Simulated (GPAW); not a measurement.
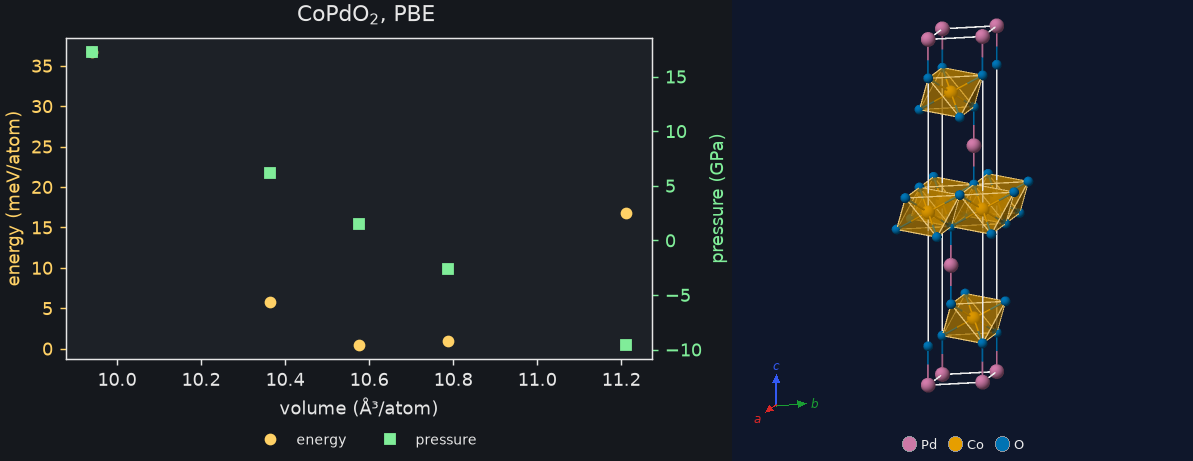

Plotted: energy and pressure against volume for CoPdO₂, space group R-3m (No. 166). The conventional cell is drawn beside the plot.

Cell as given: a = 6.183 Å, b = 6.183 Å, c = 6.183 Å, α = 26.78°, β = 26.78°, γ = 26.78°; 4 atoms.

How it was computed, with GPAW 26.7.0: PAW DFT in plane waves, on a grid or in atomic orbitals, collinear spins; energies at scaled volumes of the given cell, shape and fractions fixed, counted from the fit's minimum, third-order Birch-Murnaghan fit. Level: PBE, collinear spin.

```tsv
setting	value
k mesh	7×7×7
occupations	Fermi–Dirac
smearing width	0.05 eV
potentials	GPAW PAW data sets (gpaw data 1.2.1)
wave cutoff	800 eV
program settings	basis pw
```

The points at volume 10.15 Å³/atom and 11.00 Å³/atom are left out of the plot. What values does the calculation give there?

```json
{"volume (Å³/atom)": "10.15", "energy (meV/atom)": "17.55", "pressure (GPa)": "11.37"}
{"volume (Å³/atom)": "11.00", "energy (meV/atom)": "6.59", "pressure (GPa)": "-6.30"}
```

Limits of the calculation: shape and atomic fractions are frozen while scaling, which makes layered, chain and framework solids too stiff.

Time and hardware: the PBE equation of state behind this (4 atoms in its input) took 26 min (wall time) on 4 MPI ranks of Arm Neoverse V1. The host was shared with other jobs.
